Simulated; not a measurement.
Run report: BaTiO3, single-point calculation

BaTiO3 (Amm2, 5 atoms in the cell), computed with DFT r2SCAN+U, scalar-relativistic, plane waves, PAW, Ueff = 4 eV on Ti d, no spin polarisation.

The structure derives from an entry of the Crystallography Open Database. Figures and captions count atoms from 1; the log counts them from 0 in places.

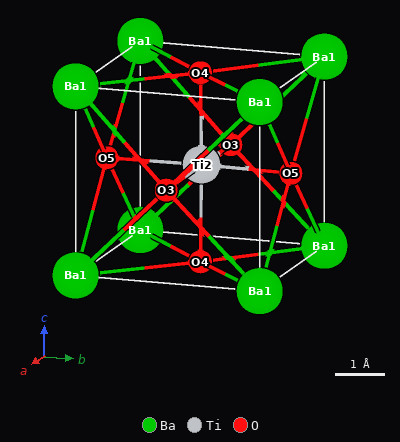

**Figure 1.** The structure (ball-and-stick view of the cell of the calculation, seen slightly off an axis; atoms are numbered from 1 in the order of the input). An atom can appear more than once, as a periodic image.

Input file:
```yaml
crystal:
  lattice:
    - [3.9841, 0.0, 0.0]
    - [0.0, 2.83705, 2.8458]
    - [0.0, -2.83705, 2.8458]
  atoms:
    - { symbol: Ba, position: [0.0, 0.0, 0.0] }
    - { symbol: Ti, position: [0.5, 0.5079, 0.5079] }
    - { symbol: O, position: [0.0, 0.4921, 0.4921] }
    - { symbol: O, position: [0.5, 0.50251, 0.99371] }
    - { symbol: O, position: [0.5, 0.99371, 0.50251] }
basis:
  ecutwfc: 500
kpoints:
  mp_grid: { grid: [6, 6, 6] }
hamiltonian:
  xc: r2scan
  hubbard: { sites: [{ species: Ti, l: d, u_eff: 4.0 }] }
scf:
  occupations: { method: gaussian, width: 0.02 }
output:
  forces: true
  stress: true
  eigenvalues: true
  populations: true
  write_density: true
  write_potential: true
  elf: true
  volumetric_format: npy
```

Hardware: 1 thread of Intel Xeon (Granite Rapids), 192 GiB of memory available, shared host.

Run as:
```bash
dft run input.yaml --threads 1 --pin off --max-ram 2560MiB --backend cpu --events-out ev --progress --plain --runs-dir out
```

The program's output:
```
Ba: projections on atomic orbitals take those of the free atom [Kr 4d10] 5s2 5p6 6s2, of charge +0.00 (hamiltonian.pseudopotentials.projection_atoms); the dataset's partial waves leave at most 9.7e-6 of an orbital's norm unspanned inside its sphere
Ti: projections on atomic orbitals take those of the free atom [Ne] 3s2 3p6 3d2 4s2, of charge +0.00 (hamiltonian.pseudopotentials.projection_atoms); the dataset's partial waves leave at most 4.1e-7 of an orbital's norm unspanned inside its sphere
O: projections on atomic orbitals take those of the free atom [He] 2s2 2p4, of charge +0.00 (hamiltonian.pseudopotentials.projection_atoms); the dataset's partial waves leave at most 1.9e-8 of an orbital's norm unspanned inside its sphere
Engine: dft, x86_64-unknown-linux-gnu
Pseudopotentials: kind: paw
Pseudopotential: Ba, paw, valence charge 10, recommended cutoff 500 eV (meta_gga), Ba.paw
Pseudopotential: Ti, paw, valence charge 12, recommended cutoff 500 eV (meta_gga), Ti.paw
Pseudopotential: O, paw, valence charge 6, recommended cutoff 500 eV (meta_gga), O.paw
Functional definition: r2SCAN
  parameter k0 = 0.174
  parameter k1 = 0.065
  parameter a1 = 4.9479
  exchange = r2scan_x(k0 = k0, k1 = k1, a1 = a1)
  correlation = r2scan_c
Crystal: 5 atoms, lattice volume = 64.333 Å³
Basis set: ecut = 500 eV, 1639 PW (Γ), exchange–correlation on 120×120×120 points (64 copies of the dense FFT grid, shifted against one another)
Bands: 25, of which v1, the nominal top of the filled ones, is band 20 counted from 1 (19 counted from 0)
Symmetry: 4 space group operations
Space group: Amm2 (ITA 38), of the structure as read, at distance tolerance 4.0e-5 Å
k-points: 52 of 216 (time reversal used)
Non-local potential: Ba, projectors of the file, l = 0: 3, l = 1: 2, l = 2: 2, l = 3: 2
Non-local potential: Ti, projectors of the file, l = 0: 3, l = 1: 2, l = 2: 3, l = 3: 1
Non-local potential: O, projectors of the file, l = 0: 2, l = 1: 2, l = 2: 1
PAW form: soft (Blöchl's): semilocal exchange-correlation on the pseudo side does not see the compensation charge
PAW frozen core: Ba, regenerated for the run's functional (the file was generated under x = pbe(κ = 0.804, μ = 0.2195149727645171), c = pbe(β = 0.06672455060314922))
PAW frozen core: Ti, regenerated for the run's functional (the file was generated under x = pbe(κ = 0.804, μ = 0.2195149727645171), c = pbe(β = 0.06672455060314922))
PAW frozen core: O, regenerated for the run's functional (the file was generated under x = pbe(κ = 0.804, μ = 0.2195149727645171), c = pbe(β = 0.06672455060314922))
PAW one-centre angular grid: Ba, 302 points (default); XC on 160 Gauss nodes
PAW one-centre angular grid: Ti, 590 points (default); XC on 160 Gauss nodes
PAW one-centre angular grid: O, 302 points (default); XC on 160 Gauss nodes
Initial density: superposition of atomic densities (chi_scale 0.1, normalization cell, long waves kept (reshape's long-wave potential 0.00 eV rms))
Initial wavefunctions: pseudopotential atomic-orbital guess
Functional: x = r2scan, c = r2scan; τ floored in thin density (d = 2e-4 eV/Å³)
SCF iter   1: F=—  HF=-10180.867142 eV  |F-HF|=—  |Δ(HF+E_count)|=         —  Δρ=6.91e-2  dr2=4.34e0  dr2_τ=3.71e-1  ethr=3.10e-3  ⟨swp⟩=7.6  Hψ=7119  notcnv=0
preconditioner: auto → Resta (q_TF=auto, 2.521 Å⁻¹)  ε∞=4.7  [insulator: Δε(μ)=4.207 eV  Ē_g=13.188 eV  σ=0.020 eV  W_gap=1.00  n_scr=18 (ndim 8)  ℏωp=25.4 eV  f_vac=0.000  D(μ)=0.00/eV (n_scr^D=0)  ε∞_Penn≈4.7]
SCF iter   2: F=—  HF=-10180.420442 eV  |F-HF|=—  |Δ(HF+E_count)|=   4.47e-1  Δρ=3.45e-2  dr2=6.17e-1  dr2_τ=9.96e-2  ethr=3.10e-3  ⟨swp⟩=3.2  Hψ=3168  notcnv=0  defer=52
SCF iter   3: F=—  HF=-10180.420113 eV  |F-HF|=—  |Δ(HF+E_count)|=   3.30e-4  Δρ=1.37e-2  dr2=1.29e-1  dr2_τ=1.14e-2  ethr=1.54e-3  ⟨swp⟩=2.2  Hψ=1977  notcnv=0  defer=52
SCF iter   4: F=—  HF=-10180.431436 eV  |F-HF|=—  |Δ(HF+E_count)|=   1.13e-2  Δρ=5.99e-3  dr2=1.88e-2  dr2_τ=2.88e-3  ethr=3.22e-4  ⟨swp⟩=2.3  Hψ=2309  notcnv=0  defer=52
SCF iter   5: F=—  HF=-10180.431402 eV  |F-HF|=—  |Δ(HF+E_count)|=   3.43e-5  Δρ=1.91e-3  dr2=2.30e-3  dr2_τ=1.87e-4  ethr=4.70e-5  ⟨swp⟩=3.4  Hψ=2676  notcnv=0  defer=52
SCF iter   6: F=—  HF=-10180.431303 eV  |F-HF|=—  |Δ(HF+E_count)|=   9.95e-5  Δρ=4.50e-4  dr2=1.61e-4  dr2_τ=1.12e-5  ethr=5.74e-6  ⟨swp⟩=2.9  Hψ=2390  notcnv=0  defer=52
SCF iter   7: F=—  HF=-10180.431292 eV  |F-HF|=—  |Δ(HF+E_count)|=   1.10e-5  Δρ=1.41e-4  dr2=1.18e-5  dr2_τ=1.04e-6  ethr=4.03e-7  ⟨swp⟩=2.6  Hψ=2059  notcnv=0  defer=52
SCF iter   8: F=—  HF=-10180.431289 eV  |F-HF|=—  |Δ(HF+E_count)|=   2.33e-6  Δρ=4.63e-5  dr2=1.01e-6  dr2_τ=1.99e-7  ethr=2.96e-8  ⟨swp⟩=2.0  Hψ=2007  notcnv=0  defer=52
SCF iter   9: F=-10180.431289 eV  HF=-10180.431289 eV  |F-HF|=1.09e-8  |Δ(HF+E_count)|=   2.66e-8  Δρ=1.00e-5  dr2=4.51e-8  dr2_τ=3.06e-9  ethr=2.50e-10  ⟨swp⟩=13.9  Hψ=10116  notcnv=0
SCF 1 converged in 9 iterations: F = -10180.431289 eV  dr2 = 4.51e-8
  greatest PAW one-centre occupation: 1.000 electrons in one spin orbital (limit 2), on the Ti atom at site 1 (counted from 0), in its partial waves of l = 0
```

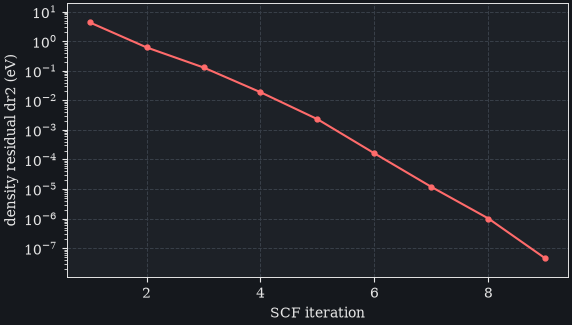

**Figure 2.** Convergence of the self-consistent field: density residual dr2 against the SCF iteration. The residual falls at every step.

```
SCF converged after 9 iterations
Free energy (F): -10180.431289 eV
Harris-Foulkes:  -10180.431289 eV  (|F-HF|=1.09e-8)
Internal energy: -10180.431289 eV  (E = F + TS)
E sigma→0 (E₀):  -10180.431289 eV
Fermi energy:    11.472678 eV
--- Per-component energies (eV) ---
  E_band       = -178.337760
  E_kinetic    = 973.222589
  E_local      = -2091.943278  (includes V_loc(G=0)·N_el)
  E_nonlocal   = 197.833921
  E_hartree    = 813.763577
  E_xc         = -475.717003
  E_vxc        = -604.674779  (∫ρ·V_xc dr)
  E_hubbard    = 3.247223  (on-site DFT+U / exact-exchange correction)
  E_vhub       = 2.294460  (the Hubbard potential's part of the band-sum identity)
  E_paw        = -6784.055391  (= ΣΔE_a)
  E_vpaw       = -319.314866  (= ΣTr[D̂ρ^β])
  E_aug_tail   = 0.003114  (compensation charges beyond the density's cutoff)
  E_vtau       = 36.713524  (kinetic-family band-sum trace: ∫τ·v_τ [+ j·A + Jᵃ·Aᵃ] dr)
  E_ewald      = -2816.507178
  E_core_change = -0.278864  (= ΣΔE_core)
  E_smearing   = -0.000000  (= −TS)
  E_closure    = -0.000000  (closes the sum)
  Σ components = -10180.431289   (vs F -10180.431289, Δ=0.00e0)
--- Forces (eV/Å), atoms counted from 1 ---
  atom   1  Ba    -0.00000000     0.00000000     0.10241877
  atom   2  Ti    -0.00000000     0.00000000     0.01502851
  atom   3  O     -0.00000000     0.00000000     0.13733229
  atom   4  O     -0.00000000    -0.02881373    -0.12733649
  atom   5  O     -0.00000000     0.02881373    -0.12733649
  max |Σ_I F_I| component: 1.07e-4 eV/Å
--- Stress (GPa, compression-positive) ---
        0.757720       0.000000       0.000000
        0.000000       0.047738      -0.000000
        0.000000      -0.000000      -0.697856
  P = ⅓ Tr σ = 0.0359 GPa (0.359 kbar)
--- Band table (eV; the first three rows and the last of 52) ---
  k-point 0: bands = ["-49.8470", "-24.9385", "-24.9369", "-24.9309", "-15.2454", "-7.7571", "-7.0215", "-7.0048", "-0.0422", "-0.0341", "-0.0117", "7.6542", "7.6626", "7.6692", "8.9138", "8.9544", "8.9620", "9.8940", "9.9051", "9.9313", "12.8248", "12.8469", "12.8996", "14.1472", "14.1908"]
  k-point 1: bands = ["-49.8467", "-24.9491", "-24.9372", "-24.9305", "-15.2140", "-7.7760", "-7.0156", "-6.9892", "0.0070", "0.0340", "0.0653", "7.2225", "7.5863", "7.6035", "8.6702", "8.7514", "8.8079", "9.3269", "9.7352", "9.7652", "12.8832", "13.2287", "13.2524", "14.1891", "14.8523"]
  k-point 2: bands = ["-49.8460", "-24.9720", "-24.9363", "-24.9296", "-15.1498", "-7.8799", "-7.0001", "-6.8833", "0.1016", "0.1291", "0.2694", "6.3947", "7.3662", "7.3969", "8.3276", "8.4831", "8.5058", "8.5955", "9.4481", "9.4754", "12.9353", "13.9207", "13.9380", "14.2038", "15.8411"]
  k-point 51: bands = ["-49.8446", "-24.9792", "-24.9779", "-24.9769", "-14.9626", "-6.8854", "-6.8832", "-6.8749", "-0.7160", "-0.6825", "-0.6787", "5.4084", "6.1723", "6.2150", "7.8668", "7.8731", "7.9302", "10.0882", "10.1199", "10.1205", "14.8225", "14.8259", "14.8459", "17.4578", "17.4720"]
Occupation matrices written to [file]
--- Löwdin populations: 5 sites ---
  site symbol       q [e]
     0     Ba      8.2198
     1     Ti     10.5197
     2      O      6.9621
     3      O      6.9684
     4      O      6.9684
  spilling = 0.009039 (of n_electrons = 40.000000)
```

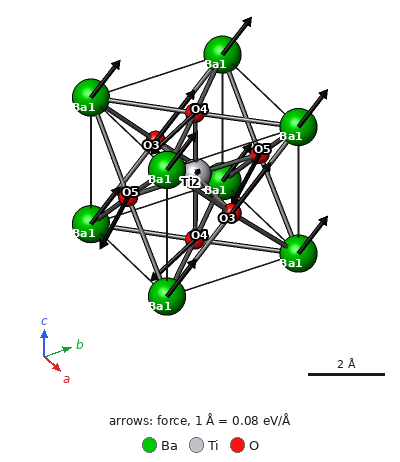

**Figure 3.** Forces on the atoms as black arrows (ball-and-stick view of the cell of the calculation, seen at an oblique angle; atoms are numbered from 1 in the order of the input). The largest act on O3 (0.14 eV/Å); O4, O5 (0.13 eV/Å); Ba1 (0.10 eV/Å). The geometry is not a stationary point of this energy.

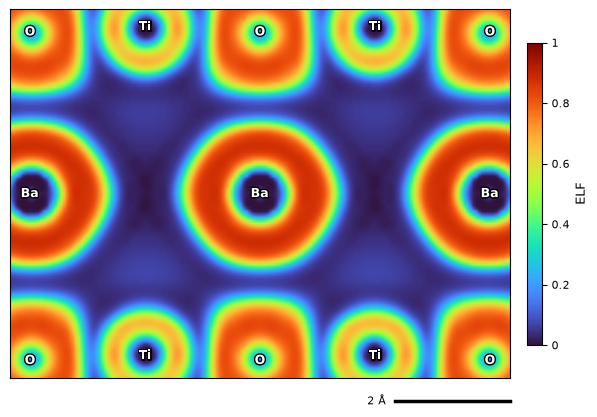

**Figure 4.** ELF on the (010) plane of the conventional cell. Ti–O (1.99 Å): the ELF is about 0.20 at the midpoint. Ba–O (2.89 Å): the ELF is about 0.10 at the midpoint, which marks a largely ionic contact. The strong features right at Ba and Ti lie inside the PAW spheres (semicore, d or f shells) and say nothing about bonding. Core electrons are frozen (PAW), so the fields are smoothed inside the atomic spheres.

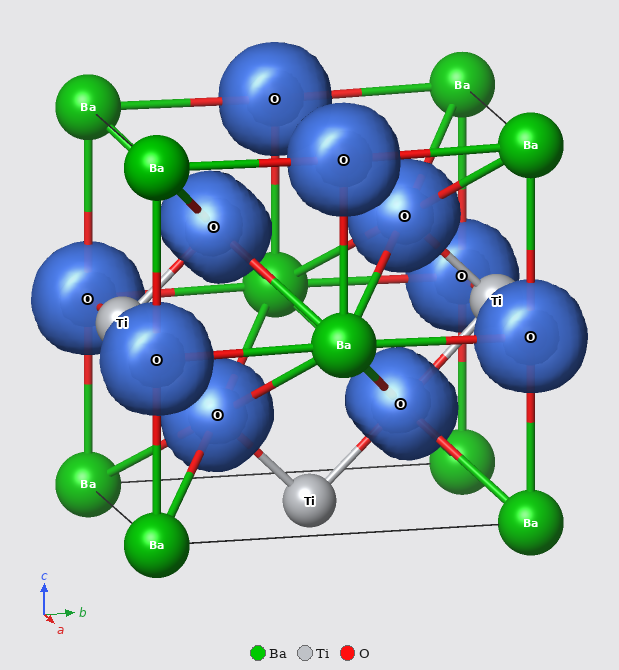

**Figure 5.** Isosurface of the electron localisation function at 0.75 (blue), seen slightly off an axis. Only the valence region is drawn (cores and ρ < 0.01 e/Å³ removed). Sticks mark near contacts. The outline is the cell set on symmetry axes. Along the contacts the grid gives the following. Ti–O (1.95 Å): the ELF is about 0.20 at the midpoint. Ba–O (2.80 Å): the ELF is about 0.10 at the midpoint, which marks a largely ionic contact.

Summary:

```tsv
quantity	value
outcome	converged
space group (tolerance 0.01 Å)	Amm2 (38)
electrons treated	40
free energy	−10180.4313 eV
Fermi energy	11.473 eV
gap on the k-point mesh	2.70 eV
pressure	0.04 GPa
largest force (length of the vector)	0.137 eV/Å
wall time	14 s
peak memory	0.57 GiB
```
